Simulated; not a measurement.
# HfO2 (P2_1/c): Si_Hf, q = 0

One charge state (0) of a substitutional impurity in HfO2 (P2_1/c), run in a cell of 96 host atoms with 1 Hf taken out and 1 Si put in.

Main program and level: unnamed code; plane-wave PAW DFT, r2SCAN; relaxation and single points of a defect supercell.

### 1. Starting point

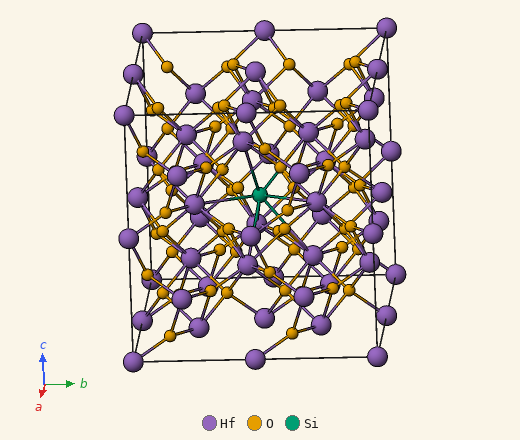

The cell as given, slightly off an axis (hafnium purple, oxygen orange, silicon teal). Bonds to atoms that aren't drawn are left out. Some periodic images of atoms are drawn too.

The cell holds 96 atoms: 31 Hf, 64 O and 1 Si. Cell: a = 10.229 Å, b = 10.363 Å, c = 10.593 Å, α = 90.0°, β = 99.5°, γ = 90.0°. It derives from HfO2 (space group P2_1/c). Nearest the centre at fractional (0.638, 0.521, 0.604): Si88 at 0.00 Å, O93 at 2.04 Å, O22 at 2.05 Å, O68 at 2.14 Å, O84 at 2.14 Å, O91 at 2.16 Å, O53 at 2.24 Å, O90 at 2.25 Å.

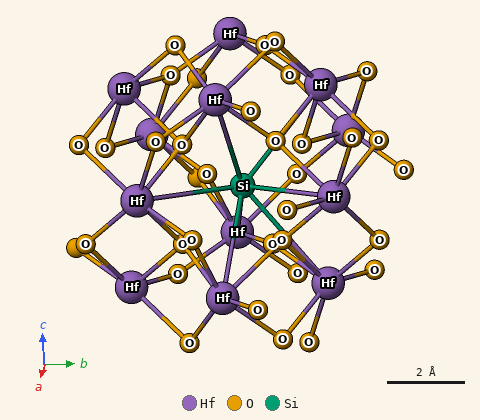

The atoms within 5 Å of the centre.

Known beforehand: the electronic dielectric constant, principal values (4.69, 5.07, 5.10), and the static one, principal values (14.94, 18.84, 20.97), from a response run on this crystal (DFPT, PBEsol) at that run's own cell.

The cell's shortest repeat is 10.2 Å.

### 2. Relaxation, r2SCAN

Each atom starts 0.05 Å or so off its site in a random direction. Forces are taken at one point at (¼, ¼, ¼).

Contents of q0.relax/input.yaml:

```yaml
crystal:
  lattice:
    - [5.1147261, 0.0, 0.00439019]
    - [0.0, 5.18131446, 0.0]
    - [-0.87521973, 0.0, 5.22383692]
  atoms:
    - { symbol: Hf, position: [0.27617736, 0.45817268, 0.70826145] }
    - { symbol: Hf, position: [0.72382264, 0.95817268, 0.79173855] }
    - { symbol: Hf, position: [0.72382264, 0.54182732, 0.29173855] }
    - { symbol: Hf, position: [0.27617736, 0.04182732, 0.20826145] }
    - { symbol: O, position: [0.44799702, 0.74237159, 0.97842199] }
    - { symbol: O, position: [0.55200298, 0.24237159, 0.52157801] }
    - { symbol: O, position: [0.55200298, 0.25762841, 0.02157801] }
    - { symbol: O, position: [0.44799702, 0.75762841, 0.47842199] }
    - { symbol: O, position: [0.06994267, 0.3334755, 0.34426316] }
    - { symbol: O, position: [0.93005733, 0.8334755, 0.15573684] }
    - { symbol: O, position: [0.93005733, 0.6665245, 0.65573684] }
    - { symbol: O, position: [0.06994267, 0.1665245, 0.84426316] }
  supercell: [2, 2, 2]
  defects: [{ substitution: { at: 87, symbol: Si } }]
basis:
  ecutwfc: 500
  xc_grid: 2
hamiltonian:
  xc: r2scan
  pseudopotentials: { kind: paw, paw: { folder: soft_1 } }
kpoints:
  mp_grid: { grid: [1, 1, 1], shift: [0.25, 0.25, 0.25] }
scf:
  occupations: { method: fixed }
  max_iter: 80
output:
  forces: true
  charged_corrections:
    epsilon: [[5.04, 0.0, 0.14], [0.0, 5.07, 0.0], [0.14, 0.0, 4.75]]
    static_epsilon: [[20.65, 0.0, 1.35], [0.0, 18.84, 0.0], [1.35, 0.0, 15.26]]
relax:
  f_tol: 0.02
  max_steps: 80
  random_displacement: { amplitude: 0.05, seed: 3338 }
checkpoint:
  write: "../q0.relax.run"
  compress: false
  write_wavefunctions: true
  write_every: 100000
```

Started as:

```sh
dft run input.yaml --threads 5 --pin off --max-ram 37683MiB --backend cuda --events-out ev --progress --plain --runs-dir out
```

Numbers of over 12 decimals in the logs are rounded to 6 here.

The program printed:

```text
[... repeated set-up lines and file paths are left out, and long positions are rounded to six places ...]
Engine: dft, x86_64-unknown-linux-gnu
Pseudopotentials: kind: paw
Pseudopotential: Hf, paw, valence charge 26, recommended cutoff 500 eV (meta_gga), soft_1/Hf.paw
Pseudopotential: O, paw, valence charge 6, recommended cutoff 500 eV (meta_gga), soft_1/O.paw
Pseudopotential: Si, paw, valence charge 4, recommended cutoff 500 eV (meta_gga), soft_1/Si.paw
Functional definition: r2SCAN
  parameter k0 = 0.174
  parameter k1 = 0.065
  parameter a1 = 4.9479
  exchange = r2scan_x(k0 = k0, k1 = k1, a1 = a1)
  correlation = r2scan_c
device memory: the entry about to start is reckoned to put 7.2 GiB on a device that reports 71.4 GiB free
GPU FFT provider: cuFFT
GPU libraries: cuBLAS 13.8.2, cuFFT 12.4.0, cuSOLVER 12.3.4
Crystal: 96 atoms, lattice volume = 1107.655 Å³
Basis set: ecut = 500 eV, 28081 PW (Γ), exchange–correlation on 150×160×160 points (8 copies of the dense FFT grid, shifted against one another)
Bands: 717, of which v1, the nominal top of the filled ones, is band 597 counted from 1 (596 counted from 0)
Symmetry: 1 space group operations
k-points: 1
Non-local potential: Hf, projectors of the file, l = 0: 3, l = 1: 2, l = 2: 2, l = 3: 3
Non-local potential: O, projectors of the file, l = 0: 2, l = 1: 2, l = 2: 1
Non-local potential: Si, projectors of the file, l = 0: 2, l = 1: 2, l = 2: 1
PAW form: soft (Blöchl's): semilocal exchange-correlation on the pseudo side does not see the compensation charge
PAW frozen core: Hf, regenerated for the run's functional (the file was generated under x = pbe(κ = 0.804, μ = 0.219515), c = pbe(β = 0.066725))
PAW frozen core: O, regenerated for the run's functional (the file was generated under x = pbe(κ = 0.804, μ = 0.219515), c = pbe(β = 0.066725))
PAW frozen core: Si, regenerated for the run's functional (the file was generated under x = pbe(κ = 0.804, μ = 0.219515), c = pbe(β = 0.066725))
PAW one-centre angular grid: Hf, 974 points (default); XC on 224 Gauss nodes
PAW one-centre angular grid: O, 302 points (default); XC on 160 Gauss nodes
PAW one-centre angular grid: Si, 302 points (default); XC on 160 Gauss nodes
Initial density: superposition of atomic densities (chi_scale 0.1, normalization cell, long waves kept (reshape's long-wave potential 0.45 eV rms))
Initial wavefunctions: pseudopotential atomic-orbital guess
GPU buffer pool allocated for 480000 grid points (all kernels)
GPU transforms: local potential: pruned to the plane-wave sphere, on 75×75×80; band sums: pruned to the plane-wave sphere, on 75×80×80
Functional: x = r2scan, c = r2scan; τ floored in thin density (d = 2e-4 eV/Å³)
SCF iter   1: F=—  HF=-524982.959414 eV  |F-HF|=—  |Δ(HF+E_count)|=         —  Δρ=9.30e-2  dr2=1.02e2  dr2_τ=5.32e0  ethr=3.10e-3  ⟨swp⟩=4.0  Hψ=1943  notcnv=0  defer=112
preconditioner: auto → Resta (q_TF=auto, 2.763 Å⁻¹)  ε∞=4.5  [insulator: Δε(μ)=2.339 eV  Ē_g=19.986 eV  n_scr=410 (ndim 8)  ℏωp=37.5 eV  f_vac=0.008  ε∞_Penn≈4.5]
SCF iter   2: F=—  HF=-524968.361365 eV  |F-HF|=—  |Δ(HF+E_count)|=    1.46e1  Δρ=4.63e-2  dr2=2.40e1  dr2_τ=1.52e0  ethr=3.10e-3  ⟨swp⟩=3.0  Hψ=1400  notcnv=0  defer=117
SCF iter   3: F=—  HF=-524966.087738 eV  |F-HF|=—  |Δ(HF+E_count)|=    2.27e0  Δρ=2.44e-2  dr2=5.94e0  dr2_τ=7.02e-1  ethr=2.01e-3  ⟨swp⟩=3.0  Hψ=1248  notcnv=0  defer=116
SCF iter   4: F=—  HF=-524964.750145 eV  |F-HF|=—  |Δ(HF+E_count)|=    1.34e0  Δρ=8.38e-3  dr2=5.95e-1  dr2_τ=4.89e-2  ethr=4.97e-4  ⟨swp⟩=3.0  Hψ=1399  notcnv=0  defer=118
SCF iter   5: F=—  HF=-524965.001490 eV  |F-HF|=—  |Δ(HF+E_count)|=   2.51e-1  Δρ=4.64e-3  dr2=2.16e-1  dr2_τ=2.85e-2  ethr=4.98e-5  ⟨swp⟩=3.0  Hψ=1078  notcnv=0  defer=118
SCF iter   6: F=—  HF=-524964.928837 eV  |F-HF|=—  |Δ(HF+E_count)|=   7.27e-2  Δρ=1.07e-3  dr2=1.35e-2  dr2_τ=1.28e-3  ethr=1.81e-5  ⟨swp⟩=3.0  Hψ=1200  notcnv=0  defer=118
SCF iter   7: F=—  HF=-524964.918684 eV  |F-HF|=—  |Δ(HF+E_count)|=   1.02e-2  Δρ=3.99e-4  dr2=1.81e-3  dr2_τ=1.52e-4  ethr=1.13e-6  ⟨swp⟩=2.0  Hψ=1395  notcnv=0  defer=118
SCF iter   8: F=—  HF=-524964.926520 eV  |F-HF|=—  |Δ(HF+E_count)|=   7.84e-3  Δρ=3.61e-4  dr2=1.13e-3  dr2_τ=1.47e-4  ethr=1.52e-7  ⟨swp⟩=2.0  Hψ=1199  notcnv=0  defer=118
SCF iter   9: F=—  HF=-524964.926196 eV  |F-HF|=—  |Δ(HF+E_count)|=   3.24e-4  Δρ=6.43e-5  dr2=3.81e-5  dr2_τ=4.67e-6  ethr=9.44e-8  ⟨swp⟩=2.0  Hψ=1181  notcnv=0  defer=117
SCF iter  10: F=—  HF=-524964.926211 eV  |F-HF|=—  |Δ(HF+E_count)|=   1.47e-5  Δρ=3.35e-5  dr2=1.14e-5  dr2_τ=1.34e-6  ethr=8.38e-10  ⟨swp⟩=5.0  Hψ=2915  notcnv=0
SCF iter  11: F=-524964.926208 eV  HF=-524964.926208 eV  |F-HF|=2.47e-7  |Δ(HF+E_count)|=   2.02e-6  Δρ=1.44e-5  dr2=1.89e-6  dr2_τ=1.95e-7  ethr=8.38e-10  ⟨swp⟩=4.0  Hψ=2400  notcnv=0
SCF 1 converged in 11 iterations: F = -524964.926208 eV  dr2 = 1.89e-6
  greatest PAW one-centre occupation: 0.999 electrons in one spin orbital (limit 2), on the Hf atom at site 13 (counted from 0), in its partial waves of l = 3
relax step   1: F+E_penalty+E_count = -524964.92620824 eV  Δ(F+E_penalty+E_count) = +0.000e0 eV  max|allowed force component| = 2.381e0 eV/Å  Δτ_max = 0.0000 Å  (11 SCF iters, dr2 threshold 1.00e-5 eV, accepted)
[... the SCF cycles and remarks between the steps are left out from here to the last step ...]
relax step   2: F+E_penalty+E_count = -524967.38332533 eV  Δ(F+E_penalty+E_count) = -2.457e0 eV  max|allowed force component| = 1.923e0 eV/Å  Δτ_max = 0.1968 Å  (7 SCF iters, dr2 threshold 1.00e-4 eV, accepted)
relax step   3: F+E_penalty+E_count = -524968.62509491 eV  Δ(F+E_penalty+E_count) = -1.242e0 eV  max|allowed force component| = 1.351e0 eV/Å  Δτ_max = 0.2000 Å  (6 SCF iters, dr2 threshold 1.00e-4 eV, accepted)
relax step   4: F+E_penalty+E_count = -524969.25498731 eV  Δ(F+E_penalty+E_count) = -6.299e-1 eV  max|allowed force component| = 5.508e-1 eV/Å  Δτ_max = 0.1951 Å  (6 SCF iters, dr2 threshold 1.00e-4 eV, accepted)
relax step   5: F+E_penalty+E_count = -524969.47741658 eV  Δ(F+E_penalty+E_count) = -2.224e-1 eV  max|allowed force component| = 2.764e-1 eV/Å  Δτ_max = 0.2000 Å  (7 SCF iters, dr2 threshold 5.04e-5 eV, accepted)
relax step   6: F+E_penalty+E_count = -524969.53881079 eV  Δ(F+E_penalty+E_count) = -6.139e-2 eV  max|allowed force component| = 2.928e-1 eV/Å  Δτ_max = 0.1370 Å  (7 SCF iters, dr2 threshold 1.27e-5 eV, accepted)
relax step   7: F+E_penalty+E_count = -524969.55671783 eV  Δ(F+E_penalty+E_count) = -1.791e-2 eV  max|allowed force component| = 1.717e-1 eV/Å  Δτ_max = 0.0603 Å  (6 SCF iters, dr2 threshold 2.16e-5 eV, accepted)
relax step   8: F+E_penalty+E_count = -524969.56789420 eV  Δ(F+E_penalty+E_count) = -1.118e-2 eV  max|allowed force component| = 5.707e-2 eV/Å  Δτ_max = 0.0341 Å  (6 SCF iters, dr2 threshold 1.01e-5 eV, accepted)
SCF iter   1: F=—  HF=-524969.559530 eV  |F-HF|=—  |Δ(HF+E_count)|=         —  Δρ=4.55e-4  dr2=1.17e-3  dr2_τ=1.50e-2  ethr=1.19e-6  ⟨swp⟩=4.0  Hψ=1549  notcnv=0  defer=118
SCF iter   2: F=—  HF=-524969.561523 eV  |F-HF|=—  |Δ(HF+E_count)|=   1.99e-3  Δρ=2.29e-4  dr2=2.60e-4  dr2_τ=2.89e-5  ethr=9.79e-8  ⟨swp⟩=2.0  Hψ=1393  notcnv=0  defer=118
SCF iter   3: F=—  HF=-524969.561418 eV  |F-HF|=—  |Δ(HF+E_count)|=   1.05e-4  Δρ=6.53e-5  dr2=2.24e-5  dr2_τ=3.18e-6  ethr=2.18e-8  ⟨swp⟩=2.0  Hψ=1196  notcnv=0  defer=111
SCF iter   4: F=—  HF=-524969.568449 eV  |F-HF|=—  |Δ(HF+E_count)|=   7.03e-3  Δρ=2.53e-5  dr2=4.89e-6  dr2_τ=6.71e-7  ethr=1.87e-9  ⟨swp⟩=2.0  Hψ=1201  notcnv=0  defer=111
SCF iter   5: F=—  HF=-524969.568448 eV  |F-HF|=—  |Δ(HF+E_count)|=   1.19e-6  Δρ=7.27e-6  dr2=4.73e-7  dr2_τ=7.05e-8  ethr=4.09e-10  ⟨swp⟩=3.0  Hψ=1423  notcnv=0  defer=111
SCF iter   6: F=—  HF=-524969.568448 eV  |F-HF|=—  |Δ(HF+E_count)|=   1.26e-7  Δρ=4.42e-6  dr2=1.44e-7  dr2_τ=1.27e-8  ethr=8.38e-12  ⟨swp⟩=5.0  Hψ=2890  notcnv=0
SCF iter   7: F=-524969.568448 eV  HF=-524969.568448 eV  |F-HF|=5.82e-10  |Δ(HF+E_count)|=   5.02e-8  Δρ=2.05e-6  dr2=3.37e-8  dr2_τ=4.74e-9  ethr=8.38e-12  ⟨swp⟩=4.0  Hψ=2511  notcnv=0
SCF 9 converged in 7 iterations: F = -524969.568448 eV  dr2 = 3.37e-8
relax step   9: F+E_penalty+E_count = -524969.56844804 eV  Δ(F+E_penalty+E_count) = -5.538e-4 eV  max|allowed force component| = 1.636e-2 eV/Å  Δτ_max = 0.0081 Å  (7 SCF iters, accepted)
NSCF: frozen V_eff on 1 k-points
the band table was solved once a step of the walk had ended and its energy, with any forces and stress, was formed, with the checks that follow a solve (3080 applications of the Hamiltonian). They found nothing against the state; [...]
iter 1 solved again at ethr=2.81e-12 eV; its pass at ethr=3.10e-3 eV (dr2=3.36e-8 eV) is discarded
SCF iter   1: F=—  HF=-524969.568448 eV  |F-HF|=—  |Δ(HF+E_count)|=         —  Δρ=2.05e-6  dr2=3.37e-8  dr2_τ=4.74e-9  ethr=2.81e-12  ⟨swp⟩=2.0  Hψ=2587  notcnv=0
SCF iter   2: F=-524969.568448 eV  HF=-524969.568448 eV  |F-HF|=3.26e-9  |Δ(HF+E_count)|=   6.05e-9  Δρ=1.01e-6  dr2=1.02e-8  dr2_τ=6.85e-10  ethr=2.81e-12  ⟨swp⟩=4.0  Hψ=2146  notcnv=0
SCF 10 converged in 2 iterations: F = -524969.568448 eV  dr2 = 1.02e-8
NSCF: frozen V_eff on 1 k-points
the band table was solved once a step of the walk had ended and its energy, with any forces and stress, was formed, with the checks that follow a solve (2202 applications of the Hamiltonian). They found nothing against the state; [...]
SCF converged after 2 iterations
Free energy (F): -524969.568448 eV
Harris-Foulkes:  -524969.568448 eV  (|F-HF|=3.26e-9)
Internal energy: -524969.568448 eV  (E = F + TS)
E sigma→0 (E₀):  -524969.568448 eV
Fermi energy:    12.331102 eV
--- Per-component energies (eV) ---
  E_band       = -2411.514852
  E_kinetic    = 23497.579073
  E_local      = -233188.028540  (includes V_loc(G=0)·N_el)
  E_nonlocal   = 5228.191354
  E_hartree    = 110759.458104
  E_xc         = -12431.084147
  E_vxc        = -15316.565440  (∫ρ·V_xc dr)
  E_paw        = -250497.272359  (= ΣΔE_a)
  E_vpaw       = -5001.164301  (= ΣTr[D̂ρ^β])
  E_aug_tail   = 0.019666  (compensation charges beyond the density's cutoff)
  E_vtau       = 849.537417  (kinetic-family band-sum trace: ∫τ·v_τ [+ j·A + Jᵃ·Aᵃ] dr)
  E_ewald      = -168346.279111
  E_core_change = 7.847513  (= ΣΔE_core)
  E_smearing   = -0.000000  (= −TS)
  E_closure    = -0.000000  (closes the sum)
  Σ components = -524969.568448   (vs F -524969.568448, Δ=0.00e0)
--- Forces (eV/Å), atoms counted from 1 ---
  atom   1  Hf     0.00724089     0.00022523     0.00532903
  atom   2  Hf     0.00114275    -0.00268928     0.00383258
  [... 19 atoms left out ...]
  atom  22  O      0.00164625     0.00254451    -0.00445259
  [... 30 atoms left out ...]
  atom  53  O      0.00792908     0.00108435     0.00081490
  [... 14 atoms left out ...]
  atom  68  O     -0.00328099    -0.00279587     0.00870766
  [... 15 atoms left out ...]
  atom  84  O     -0.00522055    -0.00071692    -0.00107958
  atom  85  Hf    -0.00302825     0.00015111    -0.00032653
  [... 2 atoms left out ...]
  atom  88  Si     0.00771468     0.00712356     0.00545578
  [... 1 atom left out ...]
  atom  90  O      0.00359403    -0.00559047     0.00113471
  atom  91  O     -0.00395264    -0.01634892     0.00152257
  [... 1 atom left out ...]
  atom  93  O      0.00179939    -0.00472093    -0.00591856
  [... 3 atoms left out ...]
  max |Σ_I F_I| component: 5.79e-4 eV/Å
--- Band table (eV) ---
  k-point 0: bands = ["-49.8606", "-49.7749", "-49.7529", "-49.7106", [... 709 left out ...] "21.5423", "21.5903", "21.6437", "21.7029"]
--- Relaxed structure (9 steps of the walk, 9 accepted, 0 SCFs on fresh bases) ---
  F+E_penalty+E_count = -524969.56844804 eV   max|allowed force component| = 1.636e-2 eV/Å
  atoms:
    - { symbol: Hf, position: [0.137434, 0.227584, 0.353285] }
    - { symbol: Hf, position: [0.361326, 0.475810, 0.393829] }
    [... 19 atoms left out ...]
    - { symbol: O, position: [0.476974, 0.419322, 0.577641] }
    [... 30 atoms left out ...]
    - { symbol: O, position: [0.727911, 0.361119, 0.477865] }
    [... 14 atoms left out ...]
    - { symbol: O, position: [0.715345, 0.423167, 0.709495] }
    [... 15 atoms left out ...]
    - { symbol: O, position: [0.536475, 0.577086, 0.436822] }
    - { symbol: Hf, position: [0.640975, 0.726982, 0.859393] }
    [... 2 atoms left out ...]
    - { symbol: Si, position: [0.613652, 0.524806, 0.593826] }
    [... 1 atom left out ...]
    - { symbol: O, position: [0.798101, 0.650660, 0.790902] }
    - { symbol: O, position: [0.754674, 0.612145, 0.536795] }
    [... 1 atom left out ...]
    - { symbol: O, position: [0.549689, 0.648580, 0.672963] }
    [... 3 atoms left out ...]
```

The job ended after 26 s (1 × NVIDIA H100 80GB HBM3 with 5 threads of AMD EPYC 7R13 (Zen 3), shared host; peak memory 2.7 GiB; 41 s of CPU time).

Relaxation path:

| step | energy less that of the first step (eV) | largest force component (eV/Å) |
| --- | --- | --- |
| 1 | 0.0000 | 2.3808 |
| 2 | -2.4571 | 1.9230 |
| 3 | -3.6989 | 1.3515 |
| 4 | -4.3288 | 0.5508 |
| 5 | -4.5512 | 0.2764 |
| 6 | -4.6126 | 0.2928 |
| 7 | -4.6305 | 0.1717 |
| 8 | -4.6417 | 0.0571 |
| 9 | -4.6422 | 0.0164 |

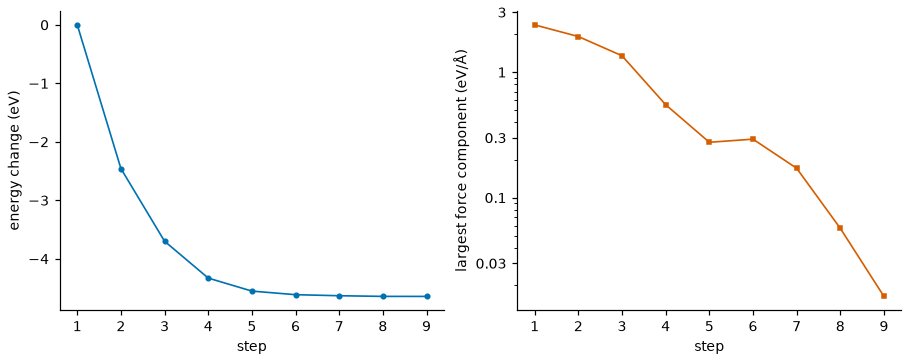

Energy and largest force along the relaxation.

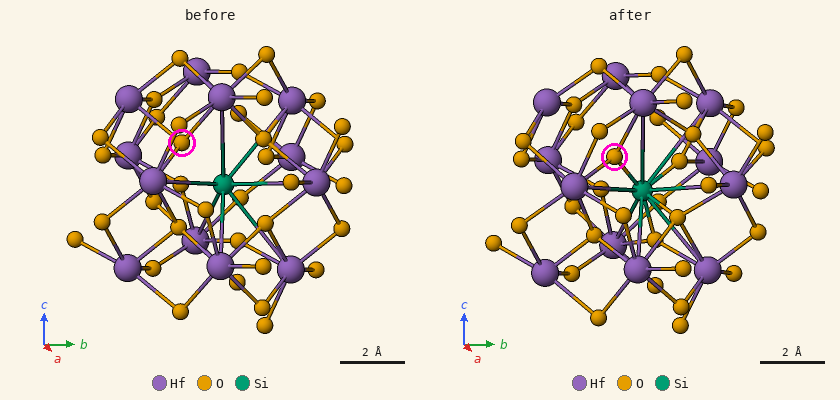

Before and after: the atoms that start within 5 Å of the centre. O68, which moves most, is ringed if it is among them.

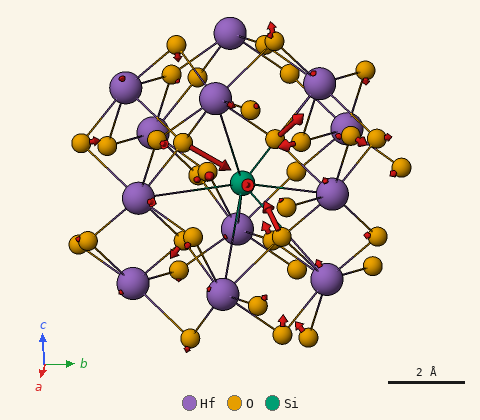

Displacements in the relaxation from the typed sites near the centre, exaggerated, the mean shift taken out; the longest in the cell stands for 0.56 Å.

The atoms that moved most (Å, from the sites as typed, ahead of the random displacement, the mean shift of all atoms taken out):

| atom | dx | dy | dz | length |
| --- | --- | --- | --- | --- |
| O68 | -0.033 | 0.460 | -0.311 | 0.556 |
| O90 | 0.176 | 0.306 | 0.314 | 0.473 |
| O91 | -0.261 | -0.172 | 0.271 | 0.414 |
| Si88 | -0.229 | 0.041 | -0.108 | 0.256 |
| O93 | 0.152 | -0.188 | 0.009 | 0.242 |
| O53 | 0.063 | -0.104 | -0.119 | 0.170 |
| O84 | -0.007 | -0.064 | 0.153 | 0.166 |
| O95 | 0.095 | 0.129 | -0.041 | 0.165 |

The largest force component ends at 0.0164 eV/Å, within the tolerance of 0.02 eV/Å. The energy fell by 4.64 eV, counted from the randomly displaced start.

Neighbours of Si88 at the end:

| atom | distance (Å) |
| --- | --- |
| O93 | 1.719 |
| O22 | 1.761 |
| O84 | 1.803 |
| O68 | 1.809 |
| O91 | 1.885 |
| O53 | 2.495 |
| O90 | 2.885 |
| Hf2 | 3.100 |

(Continued in part 2 of 2.)

[Logs are printed without paths, hosts, clocks, repeated set-up lines and the standing remarks that a program may print on its own settings, such as how far it seeks lower states.]

[Hosts, paths, dates, database ids (printed as entryN), source tags and the programs' standing remarks are cut or masked in the printed files.]

[A defect's name tells the site on which it was built; relaxed atoms can leave that site.]

[For some hosts the program warned that the k-mesh of the response run may be too coarse for force constants and the static dielectric constant; such warnings are not shown here.]
